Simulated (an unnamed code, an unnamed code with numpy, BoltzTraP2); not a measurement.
# Carriers in CdS (Greenockite), part 2 of 3

Aim: where do the bands of CdS (Greenockite) have their extrema, how heavy are electrons and holes, and what Seebeck coefficient follows?

unnamed code; DFT PBE, scalar-relativistic, plane waves, PAW.

So far, gap on the ground-state mesh (eV): step 2 (a first look on a coarse mesh) 1.20; step 3 (relaxing the atoms, k-mesh 9×9×4, smearing width 0.02 eV) 1.20.

The database entry behind the starting cell differs from later determinations by our own check (about 0.35 % long), so it need not match the best structure at ambient conditions.

## (5) Curvature at the band edges

The curvature is taken from levels at small steps around each extremum, in 13 directions and at two step lengths.

Input file input.yaml:

```yaml
crystal:
  lattice:
    - [4.1499997542, 0.0, 0.0]
    - [-2.0749998771, 3.5940052129, 0.0]
    - [0.0, 0.0, 6.737]
  atoms:
    - { symbol: Cd, position: [0.3333333333, 0.6666666667, -0.0010301667] }
    - { symbol: Cd, position: [0.6666666667, 0.3333333333, 0.4989698333] }
    - { symbol: S, position: [0.3333333333, 0.6666666667, 0.3760301667] }
    - { symbol: S, position: [0.6666666667, 0.3333333333, 0.8760301667] }
kpoints:
  mp_grid: { grid: [9, 9, 4] }
hamiltonian:
  xc: pbe
scf:
  occupations: { method: gaussian, width: 0.01 }
  n_extra_bands: 10
output:
  eigenvalues: true
  eigenstates:
    kpoints:
      - [0.0, 0.0, 0.0]
      - [0.005283944, -0.002641972, 0.0]
      - [0.0, 0.00457603, 0.0]
      - [0.0, 0.0, 0.008577815]
      - [0.003736312, 0.001367585, 0.0]
      - [0.003736312, -0.005103898, 0.0]
      - [0.003736312, -0.001868156, 0.006065431]
      - [0.003736312, -0.001868156, -0.006065431]
      [... 98 more points cut here ...]
checkpoint:
  read: start.run
  write: ck
  compress: false
  write_wavefunctions: false
  write_every: 100000
```

Command:

```
dft run input.yaml --threads 2 --pin off --max-ram 5120MiB --backend cpu --events-out ev --progress --plain --runs-dir out
```

Numbers of over 12 decimals in the logs are rounded to 6 here.

Log:

```text
[...]
Crystal: 4 atoms, lattice volume = 100.483 Å³
Basis set: ecut = 420 eV, 1973 PW (Γ)
Bands: 36, of which v1, the nominal top of the filled ones, is band 26 counted from 1 (25 counted from 0)
Symmetry: 12 space group operations
[...]
k-points: 36 of 324 (time reversal used)
[...]
SCF iter   2: F=-18315.639445 eV  HF=-18315.639445 eV  |F-HF|=5.35e-10  |Δ(HF+E_count)|=   5.30e-8  Δρ=1.18e-6  dr2=5.06e-10  ethr=2.68e-12  ⟨swp⟩=4.7  Hψ=3777  notcnv=0
SCF 1 converged in 2 iterations: F = -18315.639445 eV  dr2 = 5.06e-10
[...]
SCF converged after 2 iterations
Free energy (F): -18315.639445 eV
[...]
Internal energy: -18315.639445 eV  (E = F + TS)
E sigma→0 (E₀):  -18315.639445 eV
Fermi energy:    7.329104 eV
[...]
--- Band table (eV; the first three rows and the last of 36) ---
  k-point 0: bands = [... 22 lower, 5.9852, 6.6920, 6.7289, 6.7289, 7.9292, 9.5010, 13.1894, 13.1894, ... 6 higher]
  k-point 1: bands = [... 22 lower, 6.0881, 6.0881, 6.6134, 6.6134, 8.8104, 9.5770, 13.0252, 13.2574, ... 6 higher]
  k-point 2: bands = [... 22 lower, 6.3444, 6.3444, 6.3444, 6.3444, 9.5640, 9.5640, 12.8910, 12.8910, ... 6 higher]
  k-point 35: bands = [... 22 lower, 4.3443, 4.3443, 5.6403, 5.6403, 11.1229, 11.1229, 12.8436, 12.8436, ... 6 higher]
```

Elapsed: 11 s, on 2 threads of Intel Xeon Platinum 8488C (Sapphire Rapids), shared host; peak memory 0.49 GiB; 22 s of CPU time.

This step gave:

| Quantity | Value |
| --- | --- |
| gap | 1.200 eV |
| least direct gap at the extrema | 1.200 eV |

Principal masses from central differences at 0.008 and 0.03 1/Å; none where several bands meet, where no mass tensor could be fitted or where the gap at the point is too small for a parabola. Band extrema:

| band | point | k1 | k2 | k3 | valleys in the zone | degeneracy | E - E_VBM (eV) | direct gap there (eV) | m1 (m_e) | m2 (m_e) | m3 (m_e) | DOS mass of one valley (m_e) | conductivity mass (m_e) | non-parabolicity (1/eV) |
| --- | --- | --- | --- | --- | --- | --- | --- | --- | --- | --- | --- | --- | --- | --- |
| conduction | Γ | 0 | 0 | 0 | 1 | 1 | 1.2 | 1.2 | 0.124 | 0.132 | 0.132 | 0.129 | 0.129 | - |
| valence | Γ | 0 | 0 | 0 | 1 | 2 | 0 | 1.2 | - | - | - | - | - | - |

Cartesian directions of the cell. Directional masses, by row:

| band | point | branch from the edge | offset from the edge (eV) | m along 100 (m_e) | m along 010 (m_e) | m along 001 (m_e) | m along 110 (m_e) | m along 101 (m_e) | m along 011 (m_e) | m along 111 (m_e) |
| --- | --- | --- | --- | --- | --- | --- | --- | --- | --- | --- |
| conduction | Γ | 1 | 0 | 0.132 | 0.132 | 0.124 | 0.132 | 0.128 | 0.128 | 0.129 |
| valence | Γ | 1 | 0 | 1.61 | 1.62 | 1.69 | 1.62 | 1.65 | 1.65 | 1.64 |
| valence | Γ | 2 | 0 | 0.133 | 0.133 | 1.69 | 0.133 | 0.25 | 0.25 | 0.194 |
| valence | Γ | 3 | 0.0369 | 0.997 | 0.996 | 0.119 | 0.996 | 0.214 | 0.214 | 0.295 |

The band alignment (eV, zero at the valence-band maximum):

|  | energy (eV) |
| --- | --- |
| conduction Γ | 1.20 |
| valence Γ | 0.00 |
| valence Γ | 0.00 |
| valence Γ | -0.04 |

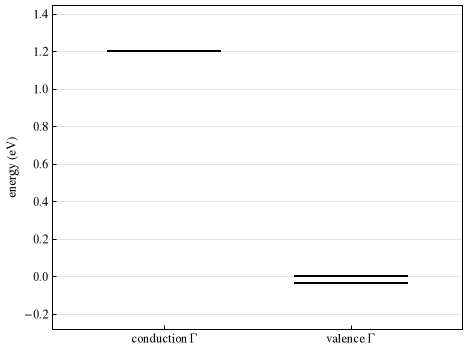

Band alignment.

The refined gap is 1.200 eV, within a few meV of the value on the ground-state mesh.

## (6) Boltzmann transport at constant relaxation time

The bands are interpolated by star functions and summed on a fine mesh. With rigid bands and one relaxation time τ, the Seebeck coefficient is free of τ and the conductivities scale with it.

This step: DFT PBE, scalar-relativistic, plane waves, PAW (unnamed code with numpy post-processing).

This step gave:

- hole density-of-states mass at 300 K: 2.01 m_e, all valleys
- electron density-of-states mass at 300 K: 0.135 m_e, all valleys; rough where light
- gap used: 1.200 eV

Rigid bands, constant relaxation time; rows that the mesh does not resolve are left out; y agrees with x. Transport, by row, the first 40 of 45 rows:

| T (K) | doping (cm^-3, + holes) | mu - E_VBM (eV) | S x (uV/K) | S z (uV/K) | sigma/tau x (1/(Ω m s)) | sigma/tau z (1/(Ω m s)) | kappa_e/tau x (W/(m K s)) | kappa_e/tau z (W/(m K s)) | S² sigma/tau x (W/(m K² s)) | S² sigma/tau z (W/(m K² s)) | R_H, B along z (cm³/C) | Lorenz number (1e-8 V²/K²) | conductivity mass (m_e) | minority/majority carriers | mean S with tau ~ 1/DOS (uV/K) |
| --- | --- | --- | --- | --- | --- | --- | --- | --- | --- | --- | --- | --- | --- | --- | --- |
| 300 | -1.00e21 | 2.465 | -8.6 | -7.8 | 5.75e19 | 6.14e19 | 4.21e14 | 4.50e14 | 4.26e9 | 3.70e9 | -0.00625 | 2.44 | 0.479 | 2.80e-43 | 2.9 |
| 300 | -3.00e20 | 1.951 | -14.7 | -14.9 | 2.63e19 | 2.88e19 | 1.92e14 | 2.10e14 | 5.67e9 | 6.37e9 | -0.0208 | 2.43 | 0.312 | 4.10e-34 | -0.9 |
| 300 | -1.00e20 | 1.636 | -24.4 | -24.7 | 1.18e19 | 1.28e19 | 8.56e13 | 9.27e13 | 7.02e9 | 7.80e9 | -0.0627 | 2.42 | 0.232 | 2.30e-28 | -4.9 |
| 300 | -3.00e19 | 1.424 | -47.2 | -47.8 | 4.49e18 | 4.84e18 | 3.15e13 | 3.40e13 | 1.00e10 | 1.11e10 | -0.208 | 2.34 | 0.183 | 2.80e-24 | -19.2 |
| 300 | -1.00e19 | 1.313 | -86.4 | -86.3 | 1.71e18 | 1.85e18 | 1.12e13 | 1.21e13 | 1.28e10 | 1.38e10 | -0.627 | 2.19 | 0.16 | 6.30e-22 | -58.7 |
| 300 | -1.00e18 | 1.202 | -240 | -239.2 | 1.89e17 | 2.06e17 | 1.08e12 | 1.17e12 | 1.09e10 | 1.18e10 | -6.28 | 1.9 | 0.145 | 4.60e-19 | -195.8 |
| 300 | -1.00e17 | 1.136 | -432.2 | -431.3 | 1.91e16 | 2.08e16 | 1.06e11 | 1.15e11 | 3.57e9 | 3.88e9 | -63 | 1.85 | 0.143 | 5.90e-17 | -384.3 |
| 300 | 1.00e17 | 0.1698 | 781.7 | 803.9 | 2.38e15 | 1.81e15 | 1.39e10 | 1.17e10 | 1.45e9 | 1.17e9 | 86.5 | 2 | 1.29 | 6.10e-17 | 728.6 |
| 300 | 1.00e18 | 0.1102 | 583.4 | 605.6 | 2.38e16 | 1.81e16 | 1.39e11 | 1.17e11 | 8.10e9 | 6.64e9 | 8.65 | 2 | 1.29 | 6.00e-19 | 530.4 |
| 300 | 3.00e18 | 0.0815 | 489.1 | 511.3 | 7.13e16 | 5.44e16 | 4.18e11 | 3.50e11 | 1.71e10 | 1.42e10 | 2.88 | 2.01 | 1.29 | 6.70e-20 | 436.2 |
| 300 | 1.00e19 | 0.0496 | 386.4 | 408.5 | 2.37e17 | 1.82e17 | 1.40e12 | 1.17e12 | 3.54e10 | 3.03e10 | 0.866 | 2.01 | 1.29 | 5.80e-21 | 333.9 |
| 300 | 3.00e19 | 0.0188 | 294.7 | 316.6 | 7.07e17 | 5.49e17 | 4.21e12 | 3.53e12 | 6.14e10 | 5.50e10 | 0.289 | 2.03 | 1.29 | 5.90e-22 | 243.6 |
| 300 | 1.00e20 | -0.0204 | 200.8 | 221.1 | 2.31e18 | 1.88e18 | 1.42e13 | 1.20e13 | 9.30e10 | 9.18e10 | 0.0876 | 2.08 | 1.3 | 3.90e-23 | 154 |
| 300 | 3.00e20 | -0.0693 | 128.9 | 142.4 | 6.68e18 | 5.98e18 | 4.34e13 | 3.81e13 | 1.11e11 | 1.21e11 | 0.0304 | 2.15 | 1.31 | 1.90e-24 | 92.1 |
| 300 | 1.00e21 | -0.1604 | 69.2 | 72 | 2.18e19 | 2.14e19 | 1.48e14 | 1.45e14 | 1.04e11 | 1.11e11 | 0.00957 | 2.27 | 1.3 | 1.70e-26 | 45.6 |
| 600 | -3.00e20 | 1.944 | -29 | -29.5 | 2.61e19 | 2.86e19 | 3.76e14 | 4.12e14 | 2.19e10 | 2.48e10 | -0.021 | 2.4 | 0.314 | 3.40e-17 | -2.4 |
| 600 | -1.00e20 | 1.628 | -49.2 | -49.6 | 1.16e19 | 1.26e19 | 1.63e14 | 1.77e14 | 2.81e10 | 3.10e10 | -0.0631 | 2.34 | 0.236 | 4.70e-14 | -13.3 |
| 600 | -3.00e19 | 1.411 | -91.3 | -91.6 | 4.34e18 | 4.68e18 | 5.65e13 | 6.11e13 | 3.62e10 | 3.92e10 | -0.21 | 2.17 | 0.19 | 1.00e-11 | -47.8 |
| 600 | -1.00e19 | 1.29 | -153.6 | -153.4 | 1.61e18 | 1.74e18 | 1.94e13 | 2.10e13 | 3.80e10 | 4.10e10 | -0.632 | 2.01 | 0.17 | 3.20e-10 | -108.4 |
| 600 | -3.00e18 | 1.2 | -242 | -241.7 | 5.09e17 | 5.50e17 | 5.78e12 | 6.26e12 | 2.98e10 | 3.21e10 | -2.11 | 1.89 | 0.162 | 6.10e-9 | -193.9 |
| 600 | -1.00e18 | 1.135 | -331.7 | -331.3 | 1.72e17 | 1.87e17 | 1.92e12 | 2.08e12 | 1.90e10 | 2.05e10 | -6.33 | 1.85 | 0.159 | 6.40e-8 | -281.9 |
| 600 | -1.00e17 | 1.012 | -527.8 | -527.3 | 1.74e16 | 1.88e16 | 1.91e11 | 2.07e11 | 4.84e9 | 5.23e9 | -63.3 | 1.83 | 0.158 | 6.90e-6 | -477.1 |
| 600 | 1.00e17 | 0.3979 | 884.1 | 899.8 | 2.24e15 | 2.00e15 | 2.63e10 | 2.38e10 | 1.75e9 | 1.62e9 | 91.5 | 1.97 | 1.31 | 7.00e-6 | 823.7 |
| 600 | 1.00e18 | 0.2788 | 685.9 | 701.6 | 2.24e16 | 2.00e16 | 2.59e11 | 2.33e11 | 1.05e10 | 9.83e9 | 9.16 | 1.93 | 1.31 | 7.00e-8 | 632.6 |
| 600 | 3.00e18 | 0.2219 | 591.3 | 607 | 6.72e16 | 5.99e16 | 7.77e11 | 7.00e11 | 2.35e10 | 2.21e10 | 3.05 | 1.93 | 1.31 | 7.70e-9 | 538.2 |
| 600 | 1.00e19 | 0.1591 | 487.9 | 503.4 | 2.24e17 | 2.00e17 | 2.59e12 | 2.34e12 | 5.32e10 | 5.07e10 | 0.916 | 1.94 | 1.31 | 6.90e-10 | 435 |
| 600 | 3.00e19 | 0.1008 | 394.2 | 409.4 | 6.70e17 | 6.02e17 | 7.78e12 | 7.03e12 | 1.04e11 | 1.01e11 | 0.306 | 1.94 | 1.31 | 7.40e-11 | 341.9 |
| 600 | 1.00e20 | 0.0333 | 293.7 | 307.6 | 2.22e18 | 2.02e18 | 2.60e13 | 2.37e13 | 1.92e11 | 1.91e11 | 0.0923 | 1.95 | 1.31 | 6.00e-12 | 243.4 |
| 600 | 3.00e20 | -0.0378 | 207.3 | 217.9 | 6.58e18 | 6.19e18 | 7.85e13 | 7.32e13 | 2.83e11 | 2.94e11 | 0.0312 | 1.98 | 1.31 | 5.10e-13 | 161.7 |
| 600 | 1.00e21 | -0.1458 | 124.2 | 129.5 | 2.15e19 | 2.13e19 | 2.69e14 | 2.63e14 | 3.32e11 | 3.57e11 | 0.00961 | 2.08 | 1.31 | 1.90e-14 | 87.8 |
| 900 | -3.00e20 | 1.934 | -43.5 | -43.9 | 2.57e19 | 2.82e19 | 5.47e14 | 5.96e14 | 4.87e10 | 5.45e10 | -0.0211 | 2.35 | 0.318 | 2.10e-11 | -4.5 |
| 900 | -1.00e20 | 1.613 | -73.2 | -73.9 | 1.14e19 | 1.23e19 | 2.29e14 | 2.50e14 | 6.09e10 | 6.72e10 | -0.0637 | 2.25 | 0.241 | 4.00e-9 | -24.3 |
| 900 | -3.00e19 | 1.387 | -129.9 | -130.2 | 4.13e18 | 4.46e18 | 7.65e13 | 8.30e13 | 6.97e10 | 7.57e10 | -0.213 | 2.06 | 0.199 | 2.40e-7 | -75.8 |
| 900 | -1.00e19 | 1.251 | -203.2 | -203.3 | 1.50e18 | 1.62e18 | 2.61e13 | 2.83e13 | 6.21e10 | 6.71e10 | -0.639 | 1.93 | 0.183 | 4.20e-6 | -148.2 |
| 900 | -3.00e18 | 1.137 | -297.8 | -297.7 | 4.68e17 | 5.06e17 | 7.87e12 | 8.54e12 | 4.15e10 | 4.49e10 | -2.13 | 1.87 | 0.176 | 6.10e-5 | -241.9 |
| 900 | -1.00e18 | 1.046 | -389.5 | -389.4 | 1.58e17 | 1.71e17 | 2.66e12 | 2.88e12 | 2.40e10 | 2.59e10 | -6.39 | 1.87 | 0.174 | 6.00e-4 | -333.3 |
| 900 | -1.00e17 | 0.8689 | -568.6 | -570.1 | 1.69e16 | 1.83e16 | 6.33e11 | 6.43e11 | 5.47e9 | 5.94e9 | -59.4 | 4.07 | - | 0.055 | -525.1 |
| 900 | 1.00e17 | 0.6442 | 427 | 385.3 | 3.23e15 | 3.18e15 | 1.92e12 | 2.01e12 | 5.89e8 | 4.73e8 | -45.8 | 67.4 | - | 0.055 | -706.5 |
| 900 | 1.00e18 | 0.4699 | 735.3 | 744.4 | 2.18e16 | 2.07e16 | 6.47e11 | 6.50e11 | 1.18e10 | 1.15e10 | 9.09 | 3.36 | 1.31 | 6.20e-4 | 345.6 |
| 900 | 3.00e18 | 0.3846 | 647.8 | 658 | 6.51e16 | 6.18e16 | 1.20e12 | 1.14e12 | 2.73e10 | 2.68e10 | 3.12 | 2.05 | 1.32 | 6.90e-5 | 548.3 |

Mean of the diagonal. The Seebeck coefficient by p-type doping:

| p-type doping (cm^-3) | 300 K (μV/K) | 600 K (μV/K) | 900 K (μV/K) |
| --- | --- | --- | --- |
| 1.0e17 | 789 | 889 | 413 |
| 1.0e18 | 591 | 691 | 738 |
| 3.0e18 | 496 | 596 | 651 |
| 1.0e19 | 394 | 493 | 548 |
| 3.0e19 | 302 | 399 | 454 |
| 1.0e20 | 208 | 298 | 352 |
| 3.0e20 | 133 | 211 | 261 |
| 1.0e21 | 70.1 | 126 | 168 |

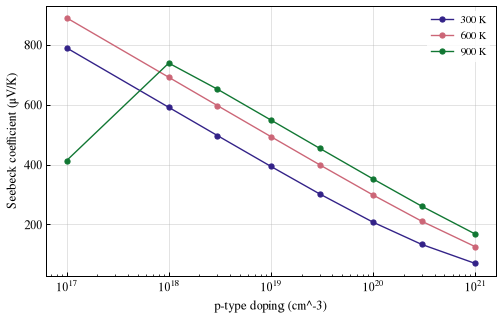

Seebeck coefficient, plotted against p-type doping.

The density of states by energy, zero at the valence-band maximum; read off at these points:

| energy (eV) | density of states (states/eV/cell) |
| --- | --- |
| -1.46 | 4.43 |
| -1.40 | 4.32 |
| -1.20 | 6.04 |
| -1.12 | 6.50 |
| -1.00 | 6.10 |
| -0.80 | 4.38 |
| -0.60 | 2.75 |
| -0.40 | 1.81 |
| -0.20 | 1.13 |
| 0.00 | 0.063 |
| 0.20 | 0 |
| 0.40 | 0 |
| 0.60 | 0 |
| 0.80 | 0 |
| 1.00 | 0 |
| 1.20 | 0.00100 |
| 1.40 | 0.0190 |
| 1.60 | 0.036 |
| 1.80 | 0.05 |
| 2.00 | 0.094 |
| 2.20 | 0.144 |
| 2.40 | 0.149 |
| 2.60 | 0.242 |

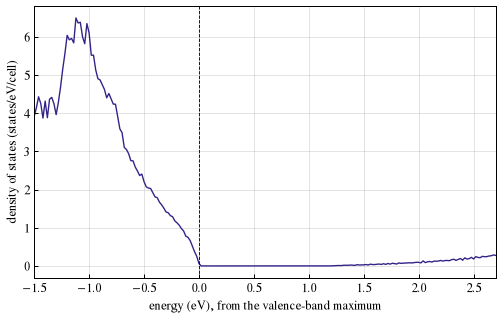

Density of states against energy.

The hot, lightly doped rows show conduction by both carriers. Its onset is set by the gap, which a semilocal level does not get right.

Settings: bands on 18×18×10 points, 1433 star functions (5 a point), sums on 108×108×60; no shift of the gap.

The thermal density-of-states mass of electrons, 0.14 mₑ, agrees with 0.13 mₑ from the curvature and the valley count.

(Part 2 of 3 ends here.)

[Launcher and loader lines and one remark on files are left out of these logs.]

[Logs are printed without paths, hosts, clocks, repeated set-up lines and the standing remarks that a program may print on its own settings, such as how far it seeks lower states.]

[Hosts, paths, dates, database ids (printed as entryN), source tags and the programs' standing remarks are cut or masked in the printed files.]
